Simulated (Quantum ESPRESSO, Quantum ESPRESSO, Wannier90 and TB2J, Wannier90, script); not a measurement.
## FeNi: a test of exchange couplings that could not be completed

Aim: exchange couplings of FeNi from a Wannier model, and a test of them on the energies of other orders.

Method: PBE, plane waves, collinear spins, in Quantum ESPRESSO, Wannier90 and TB2J.

## 1. Set-up

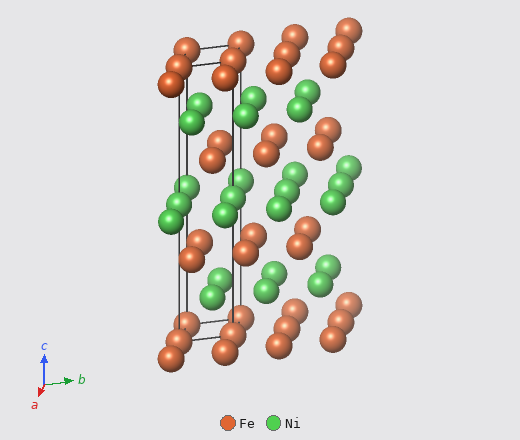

The cell as given, from a free direction (iron orange, nickel green). 2×3×1 cells are drawn. This picture shows the conventional cell, with its axes. Some periodic images of atoms are drawn too.

The cell is taken from the Materials Project. The cell comes from a database of computed structures and need not be a phase that has been made.

## 2. The magnetic state

Isotropic couplings come from the two spin channels of a collinear state, so this run has no spin–orbit coupling. It also sets the energy scale for the windows.

Starting order: parallel moments.

Contents of scf.in:

```
&control
  calculation = 'scf', prefix = 'w', outdir = './tmp', pseudo_dir = './pseudo'
/
&system
  ibrav = 0, nat = 2, ntyp = 2
  ecutwfc = 83
  occupations = 'smearing', smearing = 'fd', degauss = 0.003675
  nbnd = 29
  nspin = 2
  starting_magnetization(1) = 0.262
  starting_magnetization(2) = 0.083
/
&electrons
  conv_thr = 1e-09, mixing_beta = 0.4, mixing_mode = 'plain', electron_maxstep = 100
/
CELL_PARAMETERS angstrom
 1.25793224 0.72626752 4.13164806
 -1.25793224 0.72626752 4.13164806
 0.00000000 -1.45253503 4.13164806
ATOMIC_SPECIES
 Fe 1.0 Fe.upf
 Ni 1.0 Ni.upf
ATOMIC_POSITIONS crystal
 Fe 0.00000000 0.00000000 0.00000000
 Ni 0.50000000 0.50000000 0.50000000
K_POINTS automatic
 10 10 10 0 0 0
```

Run with:

```
$ OMP_NUM_THREADS=1 mpirun -n 4 pw.x -nk 4 -in scf.in > scf.out
```

Log:

```text
[excerpt: banner, timings and solver notes left out]
Program PWSCF v.7.5 starts
     bravais-lattice index     =            0
     lattice parameter (alat)  =       8.2761  a.u.
     unit-cell volume          =     152.8358 (a.u.)^3
     number of atoms/cell      =            2
     number of atomic types    =            2
     number of electrons       =        34.00
     number of Kohn-Sham states=           29
     kinetic-energy cutoff     =      83.0000  Ry
     charge density cutoff     =     332.0000  Ry
     scf convergence threshold =      1.0E-09
     mixing beta               =       0.4000
     number of iterations used =            8  plain     mixing
     Exchange-correlation= PBE
                           (   1   4   3   4   0   0   0)
     celldm(1)=   8.276132  celldm(2)=   0.000000  celldm(3)=   0.000000
     celldm(4)=   0.000000  celldm(5)=   0.000000  celldm(6)=   0.000000
     crystal axes: (cart. coord. in units of alat)
               a(1) = (   0.287229   0.165832   0.943398 )
               a(2) = (  -0.287229   0.165832   0.943398 )
               a(3) = (   0.000000  -0.331664   0.943398 )
     reciprocal axes: (cart. coord. in units 2 pi/alat)
               b(1) = (  1.740770  1.005034  0.353333 )
               b(2) = ( -1.740770  1.005034  0.353333 )
               b(3) = (  0.000000 -2.010068  0.353333 )
     PseudoPot. # 1 for Fe read from file:
     ./pseudo/Fe.upf
     Pseudo is Norm-conserving + core correction, Zval = 16.0
     Generated using ONCVPSP code by D. R. Hamann
     PseudoPot. # 2 for Ni read from file:
     ./pseudo/Ni.upf
     Pseudo is Norm-conserving + core correction, Zval = 18.0
     Generated using ONCVPSP code by D. R. Hamann
     atomic species   valence    mass     pseudopotential
     Fe               16.00     1.00000     Fe( 1.00)
     Ni               18.00     1.00000     Ni( 1.00)
     Starting magnetic structure
     atomic species   magnetization
     Fe              0.262
     Ni              0.083
     12 Sym. Ops., with inversion, found
   Cartesian axes
     site n.     atom                  positions (alat units)
         1        Fe     tau(   1) = (   0.0000000   0.0000000   0.0000000  )
         2        Ni     tau(   2) = (   0.0000000   0.0000000   1.4150965  )
     number of k points=   116  Fermi-Dirac smearing, width (Ry)=  0.0037
[... cut ...]
     total energy              =    -586.25763865 Ry
     estimated scf accuracy    <       0.00000063 Ry
     total magnetization       =     3.35 Bohr mag/cell
     absolute magnetization    =     3.62 Bohr mag/cell
     iteration # 10     ecut=    83.00 Ry     beta= 0.40
     total energy              =    -586.25763876 Ry
     estimated scf accuracy    <       0.00000005 Ry
     total magnetization       =     3.35 Bohr mag/cell
     absolute magnetization    =     3.62 Bohr mag/cell
     iteration # 11     ecut=    83.00 Ry     beta= 0.40
     total energy              =    -586.25763877 Ry
     estimated scf accuracy    <          4.9E-09 Ry
     total magnetization       =     3.35 Bohr mag/cell
     absolute magnetization    =     3.62 Bohr mag/cell
     iteration # 12     ecut=    83.00 Ry     beta= 0.40
     Magnetic moment per site  (integrated on atomic sphere of radius R)
     atom   1 (R=0.237)  charge= 14.4980  magn=  2.6904
     atom   2 (R=0.237)  charge= 16.7726  magn=  0.7506
     End of self-consistent calculation
     Number of k-points >= 100: set verbosity='high' to print the bands.
     the Fermi energy is    18.3618 ev
!    total energy              =    -586.25763877 Ry
     estimated scf accuracy    <          5.5E-10 Ry
     smearing contrib. (-TS)   =      -0.00111739 Ry
     internal energy E=F+TS    =    -586.25652138 Ry
     The total energy is F=E-TS. E is the sum of the following terms:
     one-electron contribution =    -271.12046251 Ry
     hartree contribution      =     157.21860873 Ry
     xc contribution           =     -78.44213550 Ry
     ewald contribution        =    -393.91253209 Ry
     total magnetization       =     3.35 Bohr mag/cell
     absolute magnetization    =     3.62 Bohr mag/cell
     convergence has been achieved in  12 iterations
     XML data file, charge density, pseudopotentials, collected wavefunctions
     Called by init_run:
     Called by electrons:
     Called by c_bands:
     Called by *egterg:
     Called by h_psi:
                                        0.00s GPU  (    2258 calls)
     General routines
     Parallel routines
=------------------------------------------------------------------------------=
   JOB DONE.
=------------------------------------------------------------------------------=
=------------------------------------------------------------------------------=
   JOB DONE.
=------------------------------------------------------------------------------=
```

Elapsed: 2.1 min, on 4 MPI ranks of Arm Neoverse V2, shared host.

Read from the output:

| Item | Value |
| --- | --- |
| Fermi energy | 18.36 eV |
| magnetization | 3.35 μB |
| absolute magnetization | 3.62 μB |

Spin moment in the sphere by atom:

```tsv
atom	spin moment in the sphere (μB)
Fe1	2.69
Ni2	0.75
```

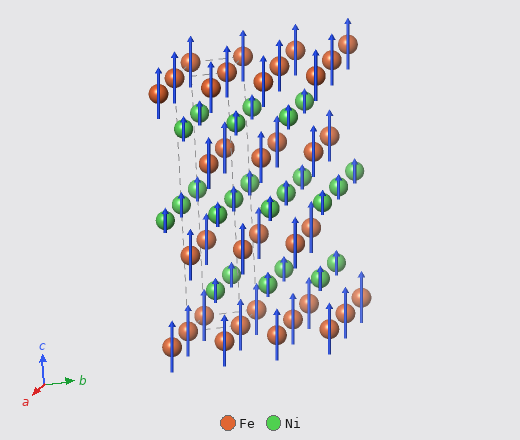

Spin moment in the sphere as arrows, the longest 2.69 μB. Up and down stand for the sign. Arrows give size and sign along the axis of quantisation, drawn up and down the page. Each arrow also spans its atom, so small moments look longer than they are. 2×3×1 conventional cells are drawn. Some periodic images of atoms are drawn too.

The run ends ferromagnetic, in the typed pattern.

## 3. Non-self-consistent run

This interface needs every point of a uniform mesh, without symmetry, and many empty states for the outer window.

Contents of nscf.in:

```
&control
  calculation = 'nscf', prefix = 'w', outdir = './tmp', pseudo_dir = './pseudo', verbosity = 'low'
/
&system
  ibrav = 0, nat = 2, ntyp = 2
  ecutwfc = 83
  occupations = 'smearing', smearing = 'fd', degauss = 0.003675
  nbnd = 46
  nspin = 2
  starting_magnetization(1) = 0.262
  starting_magnetization(2) = 0.083
  nosym = .true., noinv = .true.
/
&electrons
  conv_thr = 1e-09, mixing_beta = 0.4, mixing_mode = 'plain', electron_maxstep = 100, diago_full_acc = .true.
/
CELL_PARAMETERS angstrom
 1.25793224 0.72626752 4.13164806
 -1.25793224 0.72626752 4.13164806
 0.00000000 -1.45253503 4.13164806
ATOMIC_SPECIES
 Fe 1.0 Fe.upf
 Ni 1.0 Ni.upf
ATOMIC_POSITIONS crystal
 Fe 0.00000000 0.00000000 0.00000000
 Ni 0.50000000 0.50000000 0.50000000
K_POINTS crystal
216
 0.0000000000 0.0000000000 0.0000000000 0.00462963
 0.0000000000 0.0000000000 0.1666666667 0.00462963
 0.0000000000 0.0000000000 0.3333333333 0.00462963
 ... (the rest of the uniform mesh)
```

Run with:

```
$ OMP_NUM_THREADS=1 mpirun -n 4 pw.x -nk 4 -in nscf.in > nscf.out
```

Log:

```text
[excerpt: banner, timings and solver notes left out]
[banner, memory and clock lines left out]
     bravais-lattice index     =            0
     lattice parameter (alat)  =       8.2761  a.u.
     unit-cell volume          =     152.8358 (a.u.)^3
     number of atoms/cell      =            2
     number of atomic types    =            2
     number of electrons       =        34.00
     number of Kohn-Sham states=           46
     kinetic-energy cutoff     =      83.0000  Ry
     charge density cutoff     =     332.0000  Ry
[...]
new r_m :   0.2370 (alat units)  1.9611 (a.u.) for type    2
     The potential is recalculated from file :
     ./tmp/w.save/charge-density
     Starting wfcs are   20 randomized atomic wfcs +   26 random wfcs
     Band Structure Calculation
     End of band structure calculation
     Number of k-points >= 100: set verbosity='high' to print the bands.
     the Fermi energy is    18.2932 ev
     (compare with:    18.3618 eV, computed in scf)
     XML data file, pseudopotentials, collected wavefunctions
                                        0.00s GPU  (    3546 calls)
                                        0.00s GPU  (    3546 calls)
```

Wall time 3.1 min (4 MPI ranks); 13 min of CPU time.

## 4. The interface to Wannier90, spin up

Overlaps and projections are written for Wannier90; the same call with spin_component = 'down' serves the other channel.

Contents of pw2wan.in:

```
&inputpp
  outdir = './tmp', prefix = 'w', seedname = 'w_up'
  write_mmn = .true., write_amn = .true., spin_component = 'up'
/
```

Run with:

```
$ OMP_NUM_THREADS=1 mpirun -n 4 pw2wannier90.x -in pw2wan.in > pw2wannier90_up.out
```

Log:

```text
[excerpt: banner, timings and solver notes left out]
[banner, memory and clock lines left out]
     Reading nscf_save data
     ./tmp/w.save/
     IMPORTANT: XC functional enforced from input :
     Exchange-correlation= PBE
                           (   1   4   3   4   0   0   0)
     Any further DFT definition will be discarded
     Please, verify this is what you really want
     Reading collected, re-writing distributed wavefunctions
      Spin CASE ( up )
  Wannier mode is: standalone
  -----------------
  *** Reading nnkp
  -----------------
[...]
0.000000    0.000000    0.000000  1  2  1    1.000000
[... cut ...]
  Reading data about k-point neighbours
  All neighbours are found
  Opening pp-files
  *** Compute  A projections
  Number of local k points =      432
     431     432
  AMN calculated
  ---------------
  *** Compute  M
  ---------------
  Number of local k points =      432
     431     432
  MMN calculated
  *** Orbital terms are not computed
  *** SHC terms are not computed
  ----------------
  *** Write bands
  ----------------
  *** Plot info is not printed
  *** Parity info is not printed
  ------------
  *** Stop pp
  ------------
     Internal routines:
     Internal routines:
```

Elapsed: 29 s, on 4 MPI ranks.

## 5. Wannier90, spin up

The subspace is chosen for smoothness across the zone with the frozen states kept; with no localisation steps the functions are the projections of the trial orbitals on that subspace.

Contents of w_up.win:

```
num_wann = 18
num_bands = 38
exclude_bands = 1-8
dis_win_max = 69.46
dis_froz_max = 21.36
dis_num_iter = 200
dis_conv_tol = 1e-7
dis_mix_ratio = 0.8
num_iter = 0
conv_tol = 1e-6
conv_window = 4
num_print_cycles = 50
guiding_centres = true
write_hr = true
write_xyz = true
begin projections
f=0.000000,0.000000,0.000000:s;p;d
f=0.500000,0.500000,0.500000:s;p;d
end projections
begin unit_cell_cart
ang
 1.25793224 0.72626752 4.13164806
 -1.25793224 0.72626752 4.13164806
 0.00000000 -1.45253503 4.13164806
end unit_cell_cart
begin atoms_frac
Fe 0.00000000 0.00000000 0.00000000
Ni 0.50000000 0.50000000 0.50000000
end atoms_frac
mp_grid = 6 6 6
begin kpoints
 0.0000000000 0.0000000000 0.0000000000
 0.0000000000 0.0000000000 0.1666666667
 0.0000000000 0.0000000000 0.3333333333
 ... (the rest of the uniform mesh)
end kpoints
```

Run with:

```
$ OMP_NUM_THREADS=1 mpirun -n 4 wannier90.x w_up > wannier90_up.out
```

Log:

```text
[excerpt: banners, tables of k-points and intermediate centres left out]
                                    SYSTEM
                                    ------
                              Lattice Vectors (Ang)
                    a_1     1.257932   0.726268   4.131648
                    a_2    -1.257932   0.726268   4.131648
                    a_3     0.000000  -1.452535   4.131648
                   Unit Cell Volume:      22.64793  (Ang^3)
                        Reciprocal-Space Vectors (Ang^-1)
                    b_1     2.497426   1.441890   0.506915
[...]
 All done: wannier90 exiting
```

This step gave:

```yaml
gauge_invariant_spread: 9.421 Å²
diagonal_spread: 0 Å²
off_diagonal_spread: 8.074 Å²
total_spread: 17.50 Å²
```

Interpolated by postw90 (geninterp) along a path through the zone, the model misses the run's bands near the Fermi energy by 19 meV r.m.s. (107 meV at most).

## 6. Wannier90, spin down

w_dn.win is the same file as w_up.win; the overlaps are those of the other spin channel.

Run with:

```
$ OMP_NUM_THREADS=1 mpirun -n 4 wannier90.x w_dn > wannier90_dn.out
```

Log:

```text
[excerpt: banners, tables of k-points and intermediate centres left out]
                                    SYSTEM
                                    ------
                              Lattice Vectors (Ang)
                    a_1     1.257932   0.726268   4.131648
                    a_2    -1.257932   0.726268   4.131648
                    a_3     0.000000  -1.452535   4.131648
                   Unit Cell Volume:      22.64793  (Ang^3)
                        Reciprocal-Space Vectors (Ang^-1)
                    b_1     2.497426   1.441890   0.506915
[...]
 All done: wannier90 exiting
```

Numbers from this step:

```
gauge-invariant spread : 9.670 Å²
diagonal spread        : 0 Å²
off-diagonal spread    : 8.307 Å²
total spread           : 17.98 Å²
```

Interpolated by postw90 (geninterp) along a path through the zone, the model misses the run's bands near the Fermi energy by 3.3 meV r.m.s. (17 meV at most).

(Continued in part 2 of 2.)

[Logs and program files are shortened in this print: banners, set-up blocks, solver, clock and traceback lines can be left out without a mark of their own.]

[Logs are printed without paths, hosts, clocks, repeated set-up lines and the standing remarks that a program may print on its own settings, such as how far it seeks lower states.]

[Hosts, paths, dates, database ids (printed as entryN), source tags and the programs' standing remarks are cut or masked in the printed files.]

[Where a cell is said to come from a database of computed structures, the database is the Materials Project.]

[Lattice constants of own cells that a recipe calls measured were typed without a cited source.]
